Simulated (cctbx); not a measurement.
# How well does DFT give the structure factors of Ni?

Ni in the cubic space group Fm3̄m, a = 3.511 Å. The computed values come from a PBE density from GPAW (a 900 eV cutoff and 24 × 24 × 24 k-points); “free atoms” stands for superposed spherical atoms, computed with PBE as well. The run is spin-polarised and started ferromagnetic. The measured values come from quantitative convergent-beam electron diffraction near zone axes, 10 to 20 patterns a value, Debye–Waller factors refined with them and taken out, at 100 K (X. Sang, A. Kulovits, G. Wang and J. Wiezorek, arXiv:1210.6381 (2012)). Values are per atom (the cell's value over the absolute value of its phase sum).

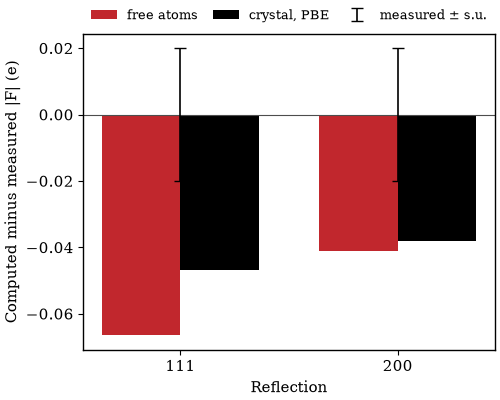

| reflection | measured (e) | free atoms (e) | crystal (e) |
| --- | --- | --- | --- |
| 111 | 20.46 ± 0.02 | 20.393 | 20.413 |
| 200 | 19.13 ± 0.02 | 19.089 | 19.092 |

Summed over the reflections shown, the free atoms miss the measurement by 0.27 % and the crystal's density by 0.21 %. The largest miss of the computed density is on 111: 20.413 e against 20.46 ± 0.02 e measured.

Wall times in the study that this comes from, which may hold more runs than are used here (Ni), on shared hosts:

| program | run | level | atoms | k-mesh | cutoff | hardware | wall time |
| --- | --- | --- | --- | --- | --- | --- | --- |
| GPAW | SCF and density | PBE, spin-polarised | 1 | 24×24×24 | 900 eV | 4 MPI ranks of Arm Neoverse V1 | 49 s |
| cctbx | structure factors | – | – | – | – | 1 thread of Arm Neoverse V1 | 0.31 s |

Each time is that of one step. Some steps read the files of earlier runs, which need not all be listed here.
